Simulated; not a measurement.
**Geometry relaxation of C2H6Al (charge +1) (part 1 of 2)**

System: C2H6Al, charge +1, SMILES C[CH+][AlH2].
Method: RKS PBE0-D4/def2-TZVP.

Figures and captions count atoms from 1; the log counts them from 0 in places.

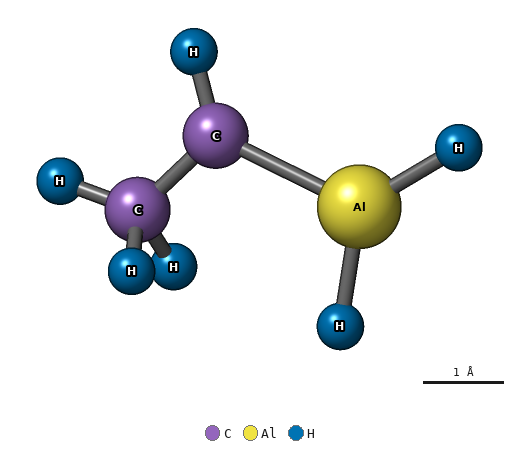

Fig. 1: The input geometry (ball-and-stick view, seen at a tilt). Sticks mark near contacts. Bond lengths as drawn: Al–C 2.11 Å, Al–H 1.53 Å, C–C 1.41 Å and C–H 1.09 to 1.11 Å.

Summary:

| quantity | value |
| --- | --- |
| outcome | converged |
| total energy | −8754.0660 eV |
| mean-field energy | −8753.9806 eV |
| dispersion energy | −0.0854 eV |
| SCF solution under orbital rotations | stable |
| largest force (length of the vector) at the end | 0.004 eV/Å |
| hardware | 2 threads of Arm Neoverse V1, 95 GiB of memory available, shared host |
| wall time | 91 s (CPU time 2.9 min) |
| peak memory | 0.23 GiB |

The input:
```yaml
crystal:
  periodic: [false, false, false]
  atoms:
    - {symbol: C, position_ang: [-0.533630, 0.865130, -0.719270]}
    - {symbol: C, position_ang: [0.595270, 0.033540, -0.573570]}
    - {symbol: Al, position_ang: [0.524230, -1.174720, 1.151410]}
    - {symbol: H, position_ang: [-1.449080, 0.240920, -0.598510]}
    - {symbol: H, position_ang: [-0.592390, 1.531730, -1.579840]}
    - {symbol: H, position_ang: [-0.705160, 1.394720, 0.246590]}
    - {symbol: H, position_ang: [1.366180, 0.103620, -1.347770]}
    - {symbol: H, position_ang: [1.593340, -2.181620, 1.583430]}
    - {symbol: H, position_ang: [-0.798760, -0.813320, 1.837520]}
basis:
  gaussian: {orbitals: def2-TZVP}
total_charge: 1
hamiltonian: {xc: pbe0, dispersion: d4}
relax: {f_tol: 0.005, max_steps: 200}
```

Command:
```bash
dft run in.yaml --threads 2 --pin off --events-out ev --progress --plain --max-ram 4352MiB
```

Output:
```
Functional definition: PBE0
  name "PBE0"
  cite "Adamo & Barone, J. Chem. Phys. 110, 6158 (1999) doi:10.1063/1.478522"
  cite "Perdew, Burke & Ernzerhof, Phys. Rev. Lett. 77, 3865 (1996) doi:10.1103/PhysRevLett.77.3865"
  parent pbe
  parameter a = 0.25
  parameter kappa = 0.804
  parameter beta = 0.06672455060314922
  exchange = (1 - a)*pbe_x(kappa = kappa, mu = beta*pi^2/3) + a*exact_x
  correlation = pbe_c(beta = beta)
903 factors; their error is unknown
mean field evaluation 1: about -8704.4263 eV, gradient 1.1e2 eV
mean field evaluation 2: about -8318.1250 eV, gradient 2.6e2 eV
mean field evaluation 4: about -8751.4999 eV, gradient 2.5e1 eV
mean field evaluation 8: about -8753.5538 eV, gradient 1.0e-1 eV
mean field evaluation 16: about -8753.5529 eV, gradient 3.2e-4 eV
mean field -8753.55288669 eV, -321.6871352146 hartree, gradient 1.0e-5 eV, S^2 0.000000; 0 other end points of the search recorded, 0 dependent functions left out
the calculation of the forces begins
reference -8753.55292019 eV, -321.6871364458 hartree; 15, 15 occupied and 120, 120 virtual orbitals, 903 factors
relax step   1: F+E_penalty+E_count = -8753.64254649 eV  Δ(F+E_penalty+E_count) = +0.000e0 eV  max|allowed force component| = 5.191e-1 eV/Å  Δτ_max = 0.0000 Å  (29 SCF iters, accepted)
these checks for a lower state are left out or cut short: starts, cluster_reference, orbital_swaps, neighbouring_geometries, increment
903 factors; their error is unknown
mean field -8753.62268806 eV, -321.6897003677 hartree, gradient 1.9e-5 eV, S^2 0.000000; 0 other end points of the search recorded, 0 dependent functions left out
[... from here on the field's lines of each further geometry are left out, up to the last ...]
relax step   2: F+E_penalty+E_count = -8753.71190338 eV  Δ(F+E_penalty+E_count) = -6.936e-2 eV  max|allowed force component| = 1.259e-1 eV/Å  Δτ_max = 0.1422 Å  (29 SCF iters, accepted)
relax step   3: F+E_penalty+E_count = -8753.72833776 eV  Δ(F+E_penalty+E_count) = -1.643e-2 eV  max|allowed force component| = 2.088e-1 eV/Å  Δτ_max = 0.1371 Å  (29 SCF iters, accepted)
relax step   4: F+E_penalty+E_count = -8753.73436126 eV  Δ(F+E_penalty+E_count) = -6.023e-3 eV  max|allowed force component| = 8.268e-2 eV/Å  Δτ_max = 0.0404 Å  (30 SCF iters, accepted)
relax step   5: F+E_penalty+E_count = -8753.73669608 eV  Δ(F+E_penalty+E_count) = -2.335e-3 eV  max|allowed force component| = 4.724e-2 eV/Å  Δτ_max = 0.0538 Å  (31 SCF iters, accepted)
relax step   6: F+E_penalty+E_count = -8753.73693973 eV  Δ(F+E_penalty+E_count) = -2.436e-4 eV  max|allowed force component| = 5.485e-2 eV/Å  Δτ_max = 0.0158 Å  (31 SCF iters, accepted)
relax step   7: F+E_penalty+E_count = -8753.73721139 eV  Δ(F+E_penalty+E_count) = -2.717e-4 eV  max|allowed force component| = 4.238e-2 eV/Å  Δτ_max = 0.0230 Å  (31 SCF iters, accepted)
relax step   8: F+E_penalty+E_count = -8753.74806518 eV  Δ(F+E_penalty+E_count) = -1.085e-2 eV  max|allowed force component| = 3.649e-1 eV/Å  Δτ_max = 0.2000 Å  (35 SCF iters, accepted)
relax step   9: F+E_penalty+E_count = -8753.77669877 eV  Δ(F+E_penalty+E_count) = -2.863e-2 eV  max|allowed force component| = 8.258e-1 eV/Å  Δτ_max = 0.1958 Å  (30 SCF iters, accepted)
relax step  10: F+E_penalty+E_count = -8753.82529973 eV  Δ(F+E_penalty+E_count) = -4.860e-2 eV  max|allowed force component| = 9.515e-1 eV/Å  Δτ_max = 0.1913 Å  (29 SCF iters, accepted)
relax step  11: F+E_penalty+E_count = -8753.90075777 eV  Δ(F+E_penalty+E_count) = -7.546e-2 eV  max|allowed force component| = 7.983e-1 eV/Å  Δτ_max = 0.1947 Å  (30 SCF iters, accepted)
relax step  12: F+E_penalty+E_count = -8753.93931496 eV  Δ(F+E_penalty+E_count) = -3.856e-2 eV  max|allowed force component| = 9.462e-1 eV/Å  Δτ_max = 0.2000 Å  (35 SCF iters, accepted)
relax step  13: F+E_penalty+E_count = -8753.94819347 eV  Δ(F+E_penalty+E_count) = -8.879e-3 eV  max|allowed force component| = 1.074e0 eV/Å  Δτ_max = 0.1941 Å  (31 SCF iters, accepted)
relax step  14: F+E_penalty+E_count = -8753.99976411 eV  Δ(F+E_penalty+E_count) = -5.157e-2 eV  max|allowed force component| = 6.407e-1 eV/Å  Δτ_max = 0.1351 Å  (30 SCF iters, accepted)
relax step  15: F+E_penalty+E_count = -8754.01488807 eV  Δ(F+E_penalty+E_count) = -1.512e-2 eV  max|allowed force component| = 2.739e-1 eV/Å  Δτ_max = 0.0486 Å  (30 SCF iters, accepted)
relax step  16: F+E_penalty+E_count = -8754.02119293 eV  Δ(F+E_penalty+E_count) = -6.305e-3 eV  max|allowed force component| = 2.020e-1 eV/Å  Δτ_max = 0.0476 Å  (30 SCF iters, accepted)
relax step  17: F+E_penalty+E_count = -8754.03186068 eV  Δ(F+E_penalty+E_count) = -1.067e-2 eV  max|allowed force component| = 1.777e-1 eV/Å  Δτ_max = 0.0638 Å  (28 SCF iters, accepted)
relax step  18: F+E_penalty+E_count = -8754.03341547 eV  Δ(F+E_penalty+E_count) = -1.555e-3 eV  max|allowed force component| = 2.114e-1 eV/Å  Δτ_max = 0.1700 Å  (34 SCF iters, accepted)
relax step  19: F+E_penalty+E_count = -8754.04400669 eV  Δ(F+E_penalty+E_count) = -1.059e-2 eV  max|allowed force component| = 2.313e-1 eV/Å  Δτ_max = 0.0783 Å  (29 SCF iters, accepted)
relax step  20: F+E_penalty+E_count = -8754.04963281 eV  Δ(F+E_penalty+E_count) = -5.626e-3 eV  max|allowed force component| = 3.596e-1 eV/Å  Δτ_max = 0.1596 Å  (28 SCF iters, accepted)
relax step  21: F+E_penalty+E_count = -8754.05484570 eV  Δ(F+E_penalty+E_count) = -5.213e-3 eV  max|allowed force component| = 2.820e-1 eV/Å  Δτ_max = 0.0295 Å  (27 SCF iters, accepted)
relax step  22: F+E_penalty+E_count = -8754.05385862 eV  Δ(F+E_penalty+E_count) = +9.871e-4 eV  max|allowed force component| = 2.624e-1 eV/Å  Δτ_max = 0.1617 Å  (27 SCF iters, rejected (line search))
relax step  23: F+E_penalty+E_count = -8754.05913552 eV  Δ(F+E_penalty+E_count) = -4.290e-3 eV  max|allowed force component| = 2.124e-1 eV/Å  Δτ_max = 0.0795 Å  (28 SCF iters, accepted)
relax step  24: F+E_penalty+E_count = -8754.05524303 eV  Δ(F+E_penalty+E_count) = +3.892e-3 eV  max|allowed force component| = 3.134e-1 eV/Å  Δτ_max = 0.0997 Å  (28 SCF iters, rejected (line search))
relax step  25: F+E_penalty+E_count = -8754.06174578 eV  Δ(F+E_penalty+E_count) = -2.610e-3 eV  max|allowed force component| = 1.087e-1 eV/Å  Δτ_max = 0.0497 Å  (29 SCF iters, accepted)
relax step  26: F+E_penalty+E_count = -8754.06357615 eV  Δ(F+E_penalty+E_count) = -1.830e-3 eV  max|allowed force component| = 5.406e-2 eV/Å  Δτ_max = 0.0499 Å  (29 SCF iters, accepted)
relax step  27: F+E_penalty+E_count = -8754.06407750 eV  Δ(F+E_penalty+E_count) = -5.013e-4 eV  max|allowed force component| = 6.048e-2 eV/Å  Δτ_max = 0.0636 Å  (27 SCF iters, accepted)
relax step  28: F+E_penalty+E_count = -8754.06479164 eV  Δ(F+E_penalty+E_count) = -7.141e-4 eV  max|allowed force component| = 4.511e-2 eV/Å  Δτ_max = 0.0299 Å  (29 SCF iters, accepted)
relax step  29: F+E_penalty+E_count = -8754.06519005 eV  Δ(F+E_penalty+E_count) = -3.984e-4 eV  max|allowed force component| = 4.189e-2 eV/Å  Δτ_max = 0.0266 Å  (29 SCF iters, accepted)
relax step  30: F+E_penalty+E_count = -8754.06553869 eV  Δ(F+E_penalty+E_count) = -3.486e-4 eV  max|allowed force component| = 2.801e-2 eV/Å  Δτ_max = 0.0361 Å  (29 SCF iters, accepted)
relax step  31: F+E_penalty+E_count = -8754.06573478 eV  Δ(F+E_penalty+E_count) = -1.961e-4 eV  max|allowed force component| = 1.908e-2 eV/Å  Δτ_max = 0.0300 Å  (29 SCF iters, accepted)
relax step  32: F+E_penalty+E_count = -8754.06582662 eV  Δ(F+E_penalty+E_count) = -9.185e-5 eV  max|allowed force component| = 3.894e-2 eV/Å  Δτ_max = 0.0302 Å  (29 SCF iters, accepted)
relax step  33: F+E_penalty+E_count = -8754.06587675 eV  Δ(F+E_penalty+E_count) = -5.012e-5 eV  max|allowed force component| = 4.405e-2 eV/Å  Δτ_max = 0.0218 Å  (29 SCF iters, accepted)
relax step  34: F+E_penalty+E_count = -8754.06591956 eV  Δ(F+E_penalty+E_count) = -4.281e-5 eV  max|allowed force component| = 1.505e-2 eV/Å  Δτ_max = 0.0050 Å  (30 SCF iters, accepted)
relax step  35: F+E_penalty+E_count = -8754.06593191 eV  Δ(F+E_penalty+E_count) = -1.235e-5 eV  max|allowed force component| = 1.244e-2 eV/Å  Δτ_max = 0.0104 Å  (30 SCF iters, accepted)
relax step  36: F+E_penalty+E_count = -8754.06592370 eV  Δ(F+E_penalty+E_count) = +8.206e-6 eV  max|allowed force component| = 9.313e-3 eV/Å  Δτ_max = 0.0029 Å  (30 SCF iters, rejected (line search))
the calculation of the forces begins
reference -8753.98055257 eV, -321.7028516458 hartree; 15, 15 occupied and 120, 120 virtual orbitals, 903 factors
relax step  37: F+E_penalty+E_count = -8754.06594520 eV  Δ(F+E_penalty+E_count) = -1.329e-5 eV  max|allowed force component| = 3.275e-3 eV/Å  Δτ_max = 0.0014 Å  (30 SCF iters, accepted)
903 factors; their error is unknown
mean field evaluation 288: about -8753.9805 eV, gradient 6.5e-2 eV
```

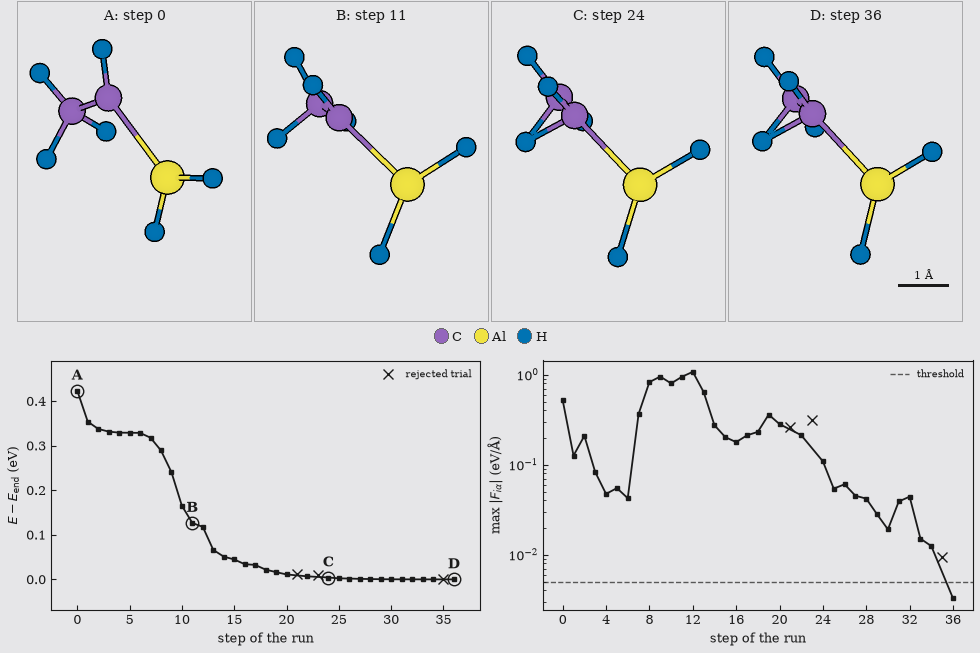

Fig. 2: Frames of the relaxation (ball-and-stick view, seen at a tilt) above the curves, on which the letters mark them (the first geometry is step 0 here and step 1 in the log).

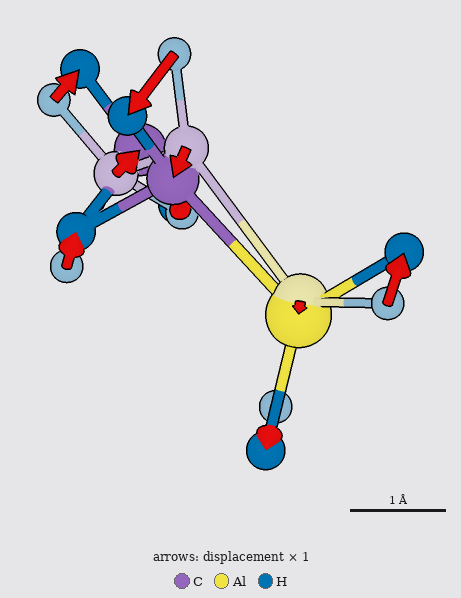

Fig. 3: Start (faint) and end (solid) with the displacements as red arrows, at true length (ball-and-stick view, seen at a tilt). The two geometries are laid on each other by the best rigid fit. After 36 geometry steps the energy has fallen by 0.423 eV. The largest force component goes from 0.52 to 0.0033 eV/Å. The line search rejected the trial steps at points 21, 23, 35 (counted from 0) and went back. H7 moves most after the best rigid fit: 0.85 Å. Largest moves by element: H 0.85 Å, C 0.41 Å, Al 0.14 Å. Among the contacts that change: C2–H6 2.053 → 1.330 Å, C1–H6 1.115 → 1.284 Å, C2–Al3 2.107 → 2.055 Å, Al3–H8 1.531 → 1.563 Å. Among the angles that change: C2–C1–H6 108.3° → 59.6°, C2–Al3–H8 125.8° → 109.9°, C1–C2–Al3 113.3° → 127.5°. (Atoms are counted from 1 in the order of the input.)

```
mean field -8753.98051865 eV, -321.7028503992 hartree, gradient 1.6e-5 eV, S^2 0.000000; 1 other end points of the search recorded, 0 dependent functions left out
the calculation of the forces begins
reference -8753.98055257 eV, -321.7028516458 hartree; 15, 15 occupied and 120, 120 virtual orbitals, 903 factors
Total energy: -8754.06597912 eV, -321.7059910137 hartree
Atom 0 at    -0.648758     0.638615    -1.020521 Å, force     0.003275     0.000576    -0.001604 eV/Å
Atom 1 at     0.438638     0.197782    -0.282062 Å, force    -0.002861     0.001259     0.000131 eV/Å
Atom 2 at     0.439273    -1.176484     1.245565 Å, force     0.001056     0.000259     0.000992 eV/Å
Atom 3 at    -1.659837     0.305846    -0.789986 Å, force    -0.000457     0.000245    -0.000121 eV/Å
Atom 4 at    -0.533600     1.295917    -1.881465 Å, force    -0.001556    -0.000133    -0.000465 eV/Å
Atom 5 at    -0.292133     1.260195     0.044383 Å, force     0.000697    -0.001592     0.001631 eV/Å
Atom 6 at     1.386233     0.624505    -0.623434 Å, force     0.000025    -0.000432    -0.000018 eV/Å
Atom 7 at     1.418484    -2.347524     0.907510 Å, force    -0.000082    -0.000321    -0.000001 eV/Å
Atom 8 at    -0.548302    -0.798851     2.400001 Å, force    -0.000096     0.000139    -0.000545 eV/Å
Dipole moment:    -0.146012     0.507974    -0.373493 e Å
```

Trajectory as extended XYZ (Å, eV, eV/Å), 37 frames, from step=1 to step=37:
```
9
Properties=species:S:1:pos:R:3:forces:R:3 step=1 energy=-8753.64255
C    -0.5336    0.8651   -0.7193   -0.1524   0.4076  -0.4211
C     0.5953    0.0335   -0.5736   -0.0282  -0.2943   0.4293
Al    0.5242   -1.1747    1.1514    0.1704   0.0328  -0.1937
H    -1.4491    0.2409   -0.5985    0.0170  -0.0693  -0.0340
H    -0.5924    1.5317   -1.5798   -0.0503  -0.0335   0.0927
H    -0.7052    1.3947    0.2466    0.0707   0.0192   0.0207
H     1.3662    0.1036   -1.3478    0.0173  -0.0544   0.0589
H     1.5933   -2.1816    1.5834    0.4746  -0.2433  -0.0912
H    -0.7988   -0.8133    1.8375   -0.5191   0.2352   0.1384
9
Properties=species:S:1:pos:R:3:forces:R:3 step=2 energy=-8753.71190
C    -0.5458    0.8853   -0.7360    0.0019   0.0606  -0.0779
C     0.5527    0.0176   -0.5106   -0.0085  -0.0006  -0.0079
Al    0.5300   -1.2064    1.1903   -0.0241  -0.0015   0.0291
H    -1.4804    0.2839   -0.6348    0.0449  -0.0322  -0.0270
H    -0.5568    1.5302   -1.6138    0.0250  -0.0605   0.0643
H    -0.7338    1.4459    0.2107    0.0606  -0.0078  -0.0168
H     1.3561    0.0437   -1.2557   -0.0256   0.0152   0.0090
H     1.7045   -2.1911    1.4954    0.0085   0.0652  -0.0988
H    -0.8265   -0.8092    1.8545   -0.0827  -0.0384   0.1259
9
Properties=species:S:1:pos:R:3:forces:R:3 step=3 energy=-8753.72834
C    -0.5412    0.8957   -0.7553    0.0115  -0.0294   0.0126
C     0.5352    0.0093   -0.4863   -0.1473   0.1445  -0.0417
Al    0.4943   -1.2044    1.2202    0.1218  -0.1502   0.0886
H    -1.4856    0.3068   -0.6691    0.0424   0.0089  -0.0363
H    -0.5191    1.5260   -1.6424    0.0236  -0.0446   0.0443
H    -0.7345    1.4745    0.1796    0.0405  -0.0032  -0.0451
H     1.3571    0.0143   -1.2129   -0.0235  -0.0235   0.0461
H     1.7476   -2.1468    1.3947   -0.2088   0.1462  -0.0135
H    -0.8538   -0.8754    1.9714    0.1399  -0.0487  -0.0550
9
Properties=species:S:1:pos:R:3:forces:R:3 step=4 energy=-8753.73436
C    -0.5439    0.9023   -0.7622   -0.0067  -0.0197   0.0368
C     0.5235    0.0129   -0.4763   -0.0827   0.0652  -0.0375
Al    0.4976   -1.2109    1.2257    0.0397  -0.0598   0.0538
H    -1.4915    0.3188   -0.6841    0.0274   0.0097  -0.0231
H    -0.5067    1.5245   -1.6532    0.0187  -0.0244   0.0165
H    -0.7393    1.4910    0.1653    0.0216  -0.0005  -0.0314
H     1.3500    0.0067   -1.1967   -0.0009  -0.0057   0.0204
H     1.7478   -2.1419    1.3859   -0.0795   0.0587  -0.0120
H    -0.8375   -0.9034    1.9955    0.0624  -0.0235  -0.0234
9
Properties=species:S:1:pos:R:3:forces:R:3 step=5 energy=-8753.73670
C    -0.5478    0.9093   -0.7714   -0.0351  -0.0366   0.0063
C     0.5047    0.0107   -0.4654    0.0240   0.0472   0.0146
Al    0.4981   -1.2184    1.2366   -0.0267  -0.0050  -0.0008
H    -1.5019    0.3363   -0.7077    0.0068   0.0168  -0.0082
H    -0.4864    1.5221   -1.6669    0.0093  -0.0028   0.0045
H    -0.7452    1.5101    0.1467    0.0084  -0.0015  -0.0103
H     1.3445   -0.0003   -1.1699   -0.0073  -0.0103  -0.0091
H     1.7542   -2.1337    1.3634    0.0135  -0.0065  -0.0006
H    -0.8203   -0.9361    2.0345    0.0071  -0.0013   0.0035
9
Properties=species:S:1:pos:R:3:forces:R:3 step=6 energy=-8753.73694
C    -0.5498    0.9060   -0.7732   -0.0479  -0.0548  -0.0289
C     0.5064    0.0135   -0.4630    0.0317   0.0533   0.0250
Al    0.4972   -1.2198    1.2359   -0.0215  -0.0079  -0.0001
H    -1.5047    0.3376   -0.7011   -0.0070   0.0105   0.0012
H    -0.4913    1.5125   -1.6730    0.0170   0.0131   0.0038
H    -0.7401    1.5152    0.1410    0.0162   0.0023   0.0022
H     1.3512    0.0114   -1.1617   -0.0056  -0.0106  -0.0056
H     1.7501   -2.1403    1.3586    0.0116  -0.0072  -0.0023
H    -0.8190   -0.9361    2.0365    0.0054   0.0014   0.0045
9
Properties=species:S:1:pos:R:3:forces:R:3 step=7 energy=-8753.73721
C    -0.5521    0.9075   -0.7780   -0.0128  -0.0107  -0.0031
C     0.5057    0.0228   -0.4510   -0.0074  -0.0424  -0.0308
Al    0.4961   -1.2227    1.2407   -0.0064   0.0224   0.0064
H    -1.5074    0.3399   -0.7075    0.0016   0.0111   0.0041
H    -0.4848    1.5078   -1.6814    0.0007  -0.0006  -0.0011
H    -0.7452    1.5264    0.1291    0.0042   0.0052   0.0061
H     1.3499    0.0095   -1.1505    0.0124   0.0275   0.0189
H     1.7503   -2.1436    1.3434    0.0109  -0.0151  -0.0031
H    -0.8125   -0.9477    2.0552   -0.0033   0.0025   0.0025
9
Properties=species:S:1:pos:R:3:forces:R:3 step=8 energy=-8753.74806
C    -0.5812    0.8656   -0.8125   -0.0787  -0.2774  -0.2072
C     0.5064    0.0308   -0.4397    0.3162   0.2903   0.1045
Al    0.4928   -1.2248    1.2487    0.0754  -0.1579  -0.0954
H    -1.5423    0.3153   -0.7391    0.0388   0.0618  -0.0366
H    -0.4897    1.4748   -1.7090   -0.0430  -0.0030   0.0167
H    -0.7624    1.5017    0.0893    0.1309   0.0095   0.0599
H     1.4332    0.1518   -1.0373   -0.3649  -0.0511   0.1887
H     1.6801   -2.2597    1.2431   -0.1696   0.1155   0.0108
H    -0.7370   -0.8554    2.1565    0.0950   0.0121  -0.0416
9
Properties=species:S:1:pos:R:3:forces:R:3 step=9 energy=-8753.77670
C    -0.6097    0.8272   -0.8484    0.1691  -0.3894  -0.1124
C     0.5180    0.0760   -0.3920    0.4289   0.3204  -0.0447
Al    0.4981   -1.2331    1.2586    0.1091  -0.1681  -0.1696
H    -1.5687    0.2844   -0.7598    0.1038   0.0290  -0.0828
H    -0.4983    1.4174   -1.7565   -0.0880  -0.0250   0.0232
H    -0.7792    1.5102    0.0271    0.2291   0.0356   0.0542
H     1.4950    0.2875   -0.9105   -0.8258  -0.0500   0.3874
H     1.5928   -2.3814    1.1301   -0.3116   0.2782   0.0325
H    -0.6481   -0.7882    2.2513    0.1854  -0.0306  -0.0879
9
Properties=species:S:1:pos:R:3:forces:R:3 step=10 energy=-8753.82530
C    -0.6258    0.7952   -0.8814    0.3919  -0.4847   0.1106
C     0.5218    0.1205   -0.3332    0.2660   0.3933  -0.2193
Al    0.4941   -1.2417    1.2640    0.1007  -0.1386  -0.1498
H    -1.5764    0.2467   -0.7919    0.1225   0.0402  -0.0820
H    -0.4955    1.3534   -1.8090   -0.0614  -0.0331   0.0589
H    -0.7802    1.5335   -0.0403    0.2446   0.0130  -0.0073
H     1.5188    0.4200   -0.7746   -0.9515  -0.1002   0.4028
H     1.4912   -2.4687    1.0055   -0.3596   0.3829   0.0654
H    -0.5480   -0.7589    2.3609    0.2468  -0.0727  -0.1793
```
